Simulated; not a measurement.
**Magnetic state of YMgNi4 from several starts**

Wanted: the moments of YMgNi4 and the energy of each order that was tried.

Main program and level: unnamed code; PBEsol; plane-wave spin-polarised DFT, collinear, default PAW files, self-consistent single point.

### Step 1. The structure

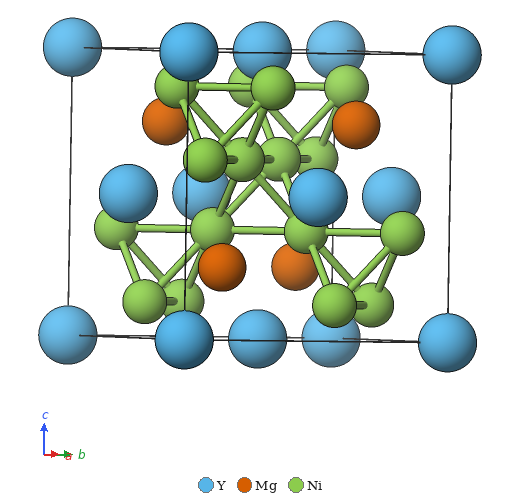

The cell as given, slightly off an axis (yttrium blue, magnesium orange, nickel green). This picture shows the conventional cell, with its axes. Some periodic images of atoms are drawn too.

### Step 2. Order 1, typed as ferro ++++

A self-consistent run from these starting moments shows which magnetic state they lead to.

All moments start parallel, the simplest order.

input.yaml

```yaml
crystal:
  lattice:
    - [0.0, 3.4712388964, 3.4712388964]
    - [3.4712388964, 0.0, 3.4712388964]
    - [3.4712388964, 3.4712388964, 0.0]
  atoms:
    - { symbol: "Y", position: [0.0, 0.0, 0.0] }
    - { symbol: Mg, position: [0.25, 0.25, 0.25] }
    - { symbol: Ni, position: [0.62345043, 0.62345043, 0.62345043], spin: 1.0 }
    - { symbol: Ni, position: [0.62345043, 0.62345043, 0.1296487], spin: 1.0 }
    - { symbol: Ni, position: [0.1296487, 0.62345043, 0.62345043], spin: 1.0 }
    - { symbol: Ni, position: [0.62345043, 0.1296487, 0.62345043], spin: 1.0 }
magnetization:
  spin_polarized: true
kpoints:
  mp_grid: { grid: [8, 8, 8] }
hamiltonian:
  xc: pbesol
scf:
  occupations: { method: fermi_dirac, width: 0.1 }
checkpoint:
  write: ground.run
  compress: false
  write_wavefunctions: false
  write_every: 100000
output:
  write_density: true
  write_potential: true
  elf: true
  volumetric_format: npy
```

On the command line:

```
dft run input.yaml --threads 4 --pin off --max-ram 8192MiB --backend cpu --events-out ev --progress --plain --runs-dir out
```

Numbers of over 12 decimals in the logs are rounded to 6 here.

Log:

```text
Engine: dft, aarch64-unknown-linux-gnu
Pseudopotentials: kind: paw
Pseudopotential: Y, paw, valence charge 11, recommended cutoff 420 eV (normal), Y.paw
Pseudopotential: Mg, paw, valence charge 10, recommended cutoff 420 eV (normal), Mg.paw
Pseudopotential: Ni, paw, valence charge 18, recommended cutoff 420 eV (normal), Ni.paw
Functional definition: PBEsol
  exchange = pbesol_x
  correlation = pbesol_c
Crystal: 6 atoms, lattice volume = 83.653 Å³
Basis set: ecut = 420 eV, 1639 PW (Γ)
Bands: 59, of which v1, the nominal top of the filled ones, is band 47 counted from 1 (46 counted from 0)
Symmetry: 24 space group operations
Space group: F-43m (ITA 216), of the structure as read, at distance tolerance 4.4e-5 Å
Magnetic group: BNS 216.74 (UNI 1576), of the structure as read, at distance tolerance 4.4e-5 Å
k-points: 29 of 512 (time reversal used)
Non-local potential: Y, projectors of the file, l = 0: 3, l = 1: 2, l = 2: 2, l = 3: 1
Non-local potential: Mg, projectors of the file, l = 0: 3, l = 1: 2, l = 2: 1
Non-local potential: Ni, projectors of the file, l = 0: 3, l = 1: 2, l = 2: 3, l = 3: 1
PAW form: soft (Blöchl's): semilocal exchange-correlation on the pseudo side does not see the compensation charge
PAW frozen core: Y, regenerated for the run's functional, and the local potential with it (the file was generated under x = pbe(κ = 0.804, μ = 0.219515), c = pbe(β = 0.066725))
PAW frozen core: Mg, regenerated for the run's functional, and the local potential with it (the file was generated under x = pbe(κ = 0.804, μ = 0.219515), c = pbe(β = 0.066725))
PAW frozen core: Ni, regenerated for the run's functional, and the local potential with it (the file was generated under x = pbe(κ = 0.804, μ = 0.219515), c = pbe(β = 0.066725))
PAW one-centre angular grid: Y, 590 points (default); XC on 64 Gauss nodes
PAW one-centre angular grid: Mg, 110 points (default); XC on 64 Gauss nodes
PAW one-centre angular grid: Ni, 590 points (default); XC on 64 Gauss nodes
Initial density: superposition of atomic densities (chi_scale 0.1, normalization cell, long waves kept (reshape's long-wave potential 0.00 eV rms))
Starting moments: Σ|m| = 4 μB on 4 of 6 sites
Initial wavefunctions: pseudopotential atomic-orbital guess
Functional: x = pbesol(κ = 0.804, μ = 0.123457), c = pbesol(β = 0.046)
SCF iter   1: F=—  HF=-28930.940402 eV  |F-HF|=—  |Δ(HF+E_count)|=         —  Δρ=1.42e-1 (↑1.42e-1 ↓3.82e-2)  dr2=1.70e1  dr2_m=2.61e0  M=1.403 μB ∫|m|=1.700 μB  β_m=0.30  ethr=3.10e-3  ⟨swp⟩=5.8  Hψ=10764  notcnv=0  defer=22
Mixer restart at iter 1: flushing history
preconditioner: auto → Kerker (q_TF=auto, 2.777 Å⁻¹)  [metal: Δε(μ)=0.005 eV  Ē_g=8.810 eV  σ=0.100 eV  W_gap=0.01  n_scr=26 (ndim 8)  ℏωp=29.0 eV  f_vac=0.000  D(μ)=6.85/eV (n_scr^D=64)]
spin=Collinear: Kerker preconditioning applied to the charge; magnetization (m = ρ↑ − ρ↓) channel mixes plain (no charge-response kernel on spin).
SCF iter   2: F=—  HF=-28924.911735 eV  |F-HF|=—  |Δ(HF+E_count)|=    6.03e0  Δρ=7.08e-2 (↑4.19e-2 ↓7.08e-2)  dr2=7.82e-1  dr2_m=2.29e0  M=0.900 μB ∫|m|=1.194 μB  β_m=0.32  ethr=3.10e-3  ⟨swp⟩=3.0  Hψ=7156  notcnv=0  defer=132
SCF iter   3: F=—  HF=-28926.594455 eV  |F-HF|=—  |Δ(HF+E_count)|=    1.68e0  Δρ=5.40e-2 (↑3.62e-2 ↓5.40e-2)  dr2=5.51e-1  dr2_m=1.50e0  M=0.702 μB ∫|m|=0.962 μB  β_m=0.33  ethr=8.41e-4  ⟨swp⟩=2.1  Hψ=5680  notcnv=0  defer=184
SCF iter   4: F=—  HF=-28928.733111 eV  |F-HF|=—  |Δ(HF+E_count)|=    2.14e0  Δρ=4.23e-2 (↑1.12e-2 ↓4.23e-2)  dr2=1.09e0  dr2_m=5.12e-1  M=0.358 μB ∫|m|=0.537 μB  β_m=0.62  ethr=5.92e-4  ⟨swp⟩=2.3  Hψ=5145  notcnv=0  defer=183
SCF iter   5: F=—  HF=-28929.402187 eV  |F-HF|=—  |Δ(HF+E_count)|=   6.69e-1  Δρ=9.65e-3 (↑9.65e-3 ↓5.73e-3)  dr2=1.01e-1  dr2_m=3.92e-3  M=0.032 μB ∫|m|=0.066 μB  β_m=0.81  ethr=5.92e-4  ⟨swp⟩=3.0  Hψ=6417  notcnv=0  defer=205
SCF iter   6: F=—  HF=-28929.416194 eV  |F-HF|=—  |Δ(HF+E_count)|=   1.40e-2  Δρ=7.57e-3 (↑5.84e-3 ↓7.57e-3)  dr2=9.27e-2  dr2_m=7.91e-4  M=-0.009 μB ∫|m|=0.010 μB  β_m=0.91  ethr=1.09e-4  ⟨swp⟩=3.1  Hψ=5610  notcnv=0  defer=216
SCF iter   7: F=—  HF=-28929.435222 eV  |F-HF|=—  |Δ(HF+E_count)|=   1.90e-2  Δρ=1.11e-3 (↑5.04e-4 ↓1.11e-3)  dr2=2.42e-3  dr2_m=1.60e-4  M=-0.004 μB ∫|m|=0.004 μB  β_m=0.95  ethr=9.97e-5  ⟨swp⟩=2.0  Hψ=5101  notcnv=0  defer=216
SCF iter   8: F=—  HF=-28929.435398 eV  |F-HF|=—  |Δ(HF+E_count)|=   1.76e-4  Δρ=3.39e-4 (↑2.16e-4 ↓3.39e-4)  dr2=1.36e-4  dr2_m=4.41e-5  M=0.003 μB ∫|m|=0.004 μB  β_m=0.98  ethr=2.60e-6  ⟨swp⟩=2.0  Hψ=4701  notcnv=0  defer=216
SCF iter   9: F=—  HF=-28929.435395 eV  |F-HF|=—  |Δ(HF+E_count)|=   3.37e-6  Δρ=1.15e-4 (↑5.09e-5 ↓1.15e-4)  dr2=1.86e-5  dr2_m=1.05e-6  M=-0.001 μB ∫|m|=0.001 μB  β_m=0.99  ethr=1.47e-7  ⟨swp⟩=2.0  Hψ=5132  notcnv=0  defer=216
SCF iter  10: F=—  HF=-28929.435391 eV  |F-HF|=—  |Δ(HF+E_count)|=   3.70e-6  Δρ=4.57e-5 (↑4.57e-5 ↓1.79e-5)  dr2=2.66e-6  dr2_m=1.79e-7  M=-0.000 μB ∫|m|=0.001 μB  β_m=0.93  ethr=2.00e-8  ⟨swp⟩=2.0  Hψ=5814  notcnv=0  defer=216
SCF iter  11: F=—  HF=-28929.435391 eV  |F-HF|=—  |Δ(HF+E_count)|=   3.01e-8  Δρ=3.06e-5 (↑3.06e-5 ↓2.36e-5)  dr2=2.12e-6  dr2_m=1.07e-8  M=-0.000 μB ∫|m|=0.000 μB  β_m=0.97  ethr=2.86e-9  ⟨swp⟩=2.0  Hψ=3799  notcnv=0  defer=216
SCF iter  12: F=—  HF=-28929.435391 eV  |F-HF|=—  |Δ(HF+E_count)|=   8.84e-9  Δρ=1.66e-5 (↑1.66e-5 ↓1.26e-5)  dr2=5.38e-7  dr2_m=3.14e-9  M=-0.000 μB ∫|m|=0.000 μB  β_m=0.85  ethr=2.27e-9  ⟨swp⟩=1.0  Hψ=3422  notcnv=0  defer=216
SCF iter  13: F=—  HF=-28929.435391 eV  |F-HF|=—  |Δ(HF+E_count)|=   5.50e-8  Δρ=3.91e-6 (↑2.76e-6 ↓3.91e-6)  dr2=2.56e-8  dr2_m=2.94e-10  M=-0.000 μB ∫|m|=0.000 μB  β_m=0.76  ethr=5.79e-10  ⟨swp⟩=2.0  Hψ=4571  notcnv=0  defer=216
SCF iter  14: F=-28929.435391 eV  HF=-28929.435391 eV  |F-HF|=6.22e-9  |Δ(HF+E_count)|=   1.20e-9  Δρ=1.79e-6 (↑1.44e-6 ↓1.79e-6)  dr2=6.68e-9  dr2_m=3.04e-11  M=-0.000 μB ∫|m|=0.000 μB  ethr=2.75e-11  ⟨swp⟩=7.9  Hψ=11308  notcnv=0
SCF 1 converged in 14 iterations: F = -28929.435391 eV  dr2 = 6.68e-9
  greatest PAW one-centre occupation: 1.001 electrons in one spin orbital (limit 2), on the Ni atom at site 5 (counted from 0), in its partial waves of l = 1
WARN: the starting moments were not kept: the SCF closed with an absolute magnetisation of 2.6e-5 μB, where they sum to 4 μB in size (4 sites). That is at most 0.1 of that sum. Measured as dr2_m measures the in/out step, that magnetisation stands 3.3e-10 eV from none, at or under the dr2_threshold of 1.0e-7 eV: it is no larger than a step whose dr2_m would equal this threshold. The system may hold no moment; this SCF [...]
SCF converged after 14 iterations
Magnetization: -0.0000 μB (46.5000 up, 46.5000 down)
Absolute magnetization: 0.0000 μB (∫|ρ↑−ρ↓|, with the PAW one-centre terms)
Spin contamination: 0.0000 ħ² per cell (⟨S²⟩ above its minimum at these occupations)
Per-site moments (μB) at R_I (Å): [(1.1921112346906475e-6, 1.188619), (3.7239782482866437e-7, 1.185943), (-5.024002882688411e-6, 0.999945), (-5.024002882760797e-6, 0.999945), (-5.02400288282569e-6, 0.999945), (-5.024002882949206e-6, 0.999945)]
Free energy (F): -28929.435391 eV
Harris-Foulkes:  -28929.435391 eV  (|F-HF|=6.22e-9)
Internal energy: -28929.275155 eV  (E = F + TS)
E sigma→0 (E₀):  -28929.355273 eV
Entropy (-TS):   -0.160236 eV (-26.706 meV/atom)
Fermi energy:    14.611290 eV
--- Per-component energies (eV) ---
  E_band       = -1686.684853
  E_kinetic    = 1521.999666
  E_local      = -18576.728949  (includes V_loc(G=0)·N_el)
  E_nonlocal   = 2694.227067
  E_hartree    = 7765.475453
  E_xc         = -541.476571
  E_vxc        = -676.897457  (∫ρ·V_xc dr)
  E_paw        = -9436.776312  (= ΣΔE_a)
  E_vpaw       = -2180.251839  (= ΣTr[D̂ρ^β])
  E_aug_tail   = 0.002020  (compensation charges beyond the density's cutoff)
  E_ewald      = -12356.994320
  E_core_change = 0.996790  (= ΣΔE_core)
  E_smearing   = -0.160236  (= −TS)
  E_closure    = 0.000000  (closes the sum)
  Σ components = -28929.435391   (vs F -28929.435391, Δ=0.00e0)
--- Band table (eV; the first three rows and the last of 58) ---
  k-point 0 ↑: bands = [... 43 lower, 14.5560, 14.5560, 14.7770, 14.7770, 14.7770, 15.3246, 15.3246, 15.3368, ... 8 higher]
  k-point 1 ↑: bands = [... 43 lower, 14.1949, 14.2184, 14.7770, 14.8914, 14.8914, 15.2827, 15.7515, 15.7515, ... 8 higher]
  k-point 2 ↑: bands = [... 43 lower, 14.0267, 14.0267, 14.7769, 15.0891, 15.0891, 15.3051, 16.3266, 16.3266, ... 8 higher]
  k-point 28 ↓: bands = [... 43 lower, 13.5406, 14.0501, 14.0947, 14.4601, 14.6325, 16.3542, 17.3161, 17.3467, ... 8 higher]
```

It took 13 s on 4 threads of Arm Neoverse V2, shared host; peak memory 0.53 GiB.

Reading the cycles: dr2 is the Hartree energy of the density residual (eV), the measure of convergence; HF is the Harris–Foulkes estimate of the energy, which meets the free energy F at convergence.

The site moment vanishes on all atoms.

The run ends non-magnetic by the rule used here (no moment over 0.15 μB; the largest is 0.000).

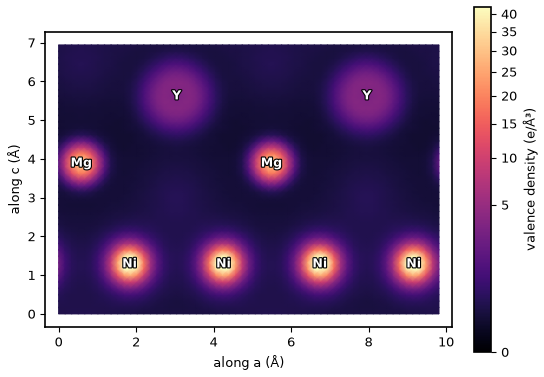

Valence density in the ac plane of a cell with a along [110], b along [-110] and c along [001] of the cube at fractional y = 0.000, with atoms of Y and Mg and Ni within 0.2 Å of it. It is the smooth field of the valence electrons, not physical close to the nuclei. The map starts off the cell's origin, so that atoms lie inside it. The colour scale is stretched toward low values.

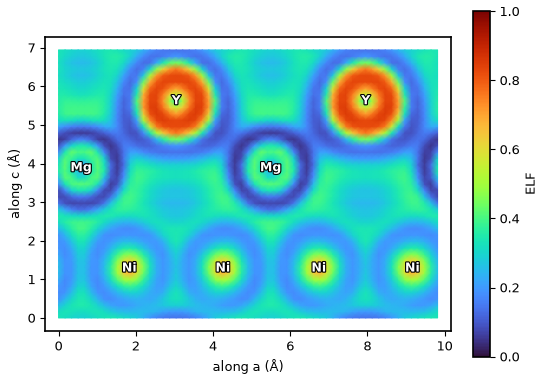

ELF in the ac plane of a cell with a along [110], b along [-110] and c along [001] of the cube at fractional y = 0.000, with atoms of Y and Mg and Ni within 0.2 Å of it. It is the smooth field of the valence electrons, not physical close to the nuclei. The map starts off the cell's origin, so that atoms lie inside it.

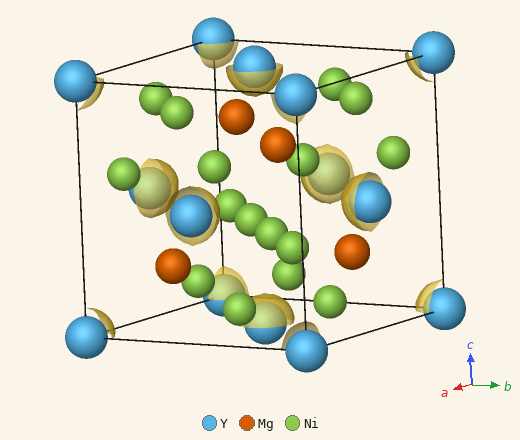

Surface of ELF = 0.77.

### Step 3. Run 2 (antiferro ++−−)

Now an order with opposed moments, at the same cutoff and smearing.

input.yaml, the sections that differ from step 2:

```yaml
crystal:
  lattice:
    - [0.0, 3.4712388964, 3.4712388964]
    - [3.4712388964, 0.0, 3.4712388964]
    - [3.4712388964, 3.4712388964, 0.0]
  atoms:
    - { symbol: "Y", position: [0.0, 0.0, 0.0] }
    - { symbol: Mg, position: [0.25, 0.25, 0.25] }
    - { symbol: Ni, position: [0.62345043, 0.62345043, 0.62345043], spin: 1.0 }
    - { symbol: Ni, position: [0.62345043, 0.62345043, 0.1296487], spin: 1.0 }
    - { symbol: Ni, position: [0.1296487, 0.62345043, 0.62345043], spin: -1.0 }
    - { symbol: Ni, position: [0.62345043, 0.1296487, 0.62345043], spin: -1.0 }
# magnetization, kpoints, hamiltonian, scf, checkpoint: as in step 2
# output: removed
```

Log:

```text
[...]
Crystal: 6 atoms, lattice volume = 83.653 Å³
Basis set: ecut = 420 eV, 1639 PW (Γ)
Bands: 59, of which v1, the nominal top of the filled ones, is band 47 counted from 1 (46 counted from 0)
Symmetry: 4 space group operations
[...]
k-points: 95 of 512 (time reversal used)
[...]
Starting moments: Σ|m| = 4 μB on 4 of 6 sites
Starting magnetic order: altermagnet, d-wave, planar spin-momentum locking; spin-degenerate planes through Γ normal to [1 -1 -1], [1 -1 1] of the run's lattice
[...]
SCF iter   1: F=—  HF=-28931.100513 eV  |F-HF|=—  |Δ(HF+E_count)|=         —  Δρ=1.16e-1 (↑1.16e-1 ↓1.16e-1)  dr2=1.69e1  dr2_m=4.69e0  M=-0.000 μB ∫|m|=0.936 μB  β_m=0.30  ethr=3.10e-3  ⟨swp⟩=5.7  Hψ=35422  notcnv=0  defer=162
[...]
SCF iter  15: F=-28929.435391 eV  HF=-28929.435391 eV  |F-HF|=3.77e-9  |Δ(HF+E_count)|=  1.38e-10  Δρ=1.34e-6 (↑1.33e-6 ↓1.34e-6)  dr2=4.40e-9  dr2_m=1.02e-14  M=0.000 μB ∫|m|=0.000 μB  ethr=3.20e-12  ⟨swp⟩=1.2  Hψ=27658  notcnv=0
SCF 1 converged in 15 iterations: F = -28929.435391 eV  dr2 = 4.40e-9
[...]
SCF converged after 15 iterations
Magnetization: 0.0000 μB (46.5000 up, 46.5000 down)
Absolute magnetization: 0.0000 μB (∫|ρ↑−ρ↓|, with the PAW one-centre terms)
[...]
Per-site moments (μB) at R_I (Å): [(-1.0932338510952526e-9, 1.188619), (-5.785351134598866e-10, 1.185943), (3.1406154201057833e-9, 0.999945), (3.140615316952505e-9, 0.999945), (9.49737827669182e-9, 0.999945), (9.49737791806468e-9, 0.999945)]
Free energy (F): -28929.435391 eV
[...]
Internal energy: -28929.275156 eV  (E = F + TS)
E sigma→0 (E₀):  -28929.355273 eV
Entropy (-TS):   -0.160235 eV (-26.706 meV/atom)
Fermi energy:    14.611284 eV
[...]
--- Band table (eV; the first three rows and the last of 190) ---
  k-point 0 ↑: bands = [... 43 lower, 14.5560, 14.5560, 14.7769, 14.7770, 14.7770, 15.3246, 15.3246, 15.3368, ... 8 higher]
  k-point 1 ↑: bands = [... 43 lower, 14.1949, 14.2184, 14.7769, 14.8914, 14.8914, 15.2827, 15.7515, 15.7515, ... 8 higher]
  k-point 2 ↑: bands = [... 43 lower, 14.0267, 14.0267, 14.7769, 15.0891, 15.0891, 15.3051, 16.3266, 16.3266, ... 8 higher]
  k-point 94 ↓: bands = [... 43 lower, 13.8251, 13.8277, 13.8985, 14.3627, 15.7169, 15.9872, 15.9872, 17.7057, ... 8 higher]
```

The job ended after 2.2 min (4 threads; peak memory 1.1 GiB).

The site moment vanishes on all atoms.

The run ends non-magnetic by the rule used here (no moment over 0.15 μB; the largest is 0.000).

### Step 4. Results

```json
{
 "lowest state found": "non-magnetic",
 "starts that kept a moment": "0 of 2"
}
```

In words: None of the 2 starts keeps a moment, so these runs find no magnetism at this level; orders in larger cells may still exist. The runs' energies spread over under 0.001 meV an atom.

To bear in mind: Only free energies at a smearing of 0.1 eV are compared; with states at the Fermi level the differences shift at zero width. Only 1 distinct end states were reached, which is no proof of the ground state: further patterns and wavevectors are not in the ranking. The cell is a computed entry of a database, at its computed volume; whether it is the phase that this substance takes at low temperature was not checked, so the results belong to this structure alone.

[Logs and program files are shortened in this print: banners, set-up blocks, solver, clock and traceback lines can be left out without a mark of their own.]

[Logs are printed without paths, hosts, clocks, repeated set-up lines and the standing remarks that a program may print on its own settings, such as how far it seeks lower states.]

[Hosts, paths, dates, database ids (printed as entryN), source tags and the programs' standing remarks are cut or masked in the printed files.]

[Where a cell is said to come from a database of computed structures, the database is the Materials Project.]
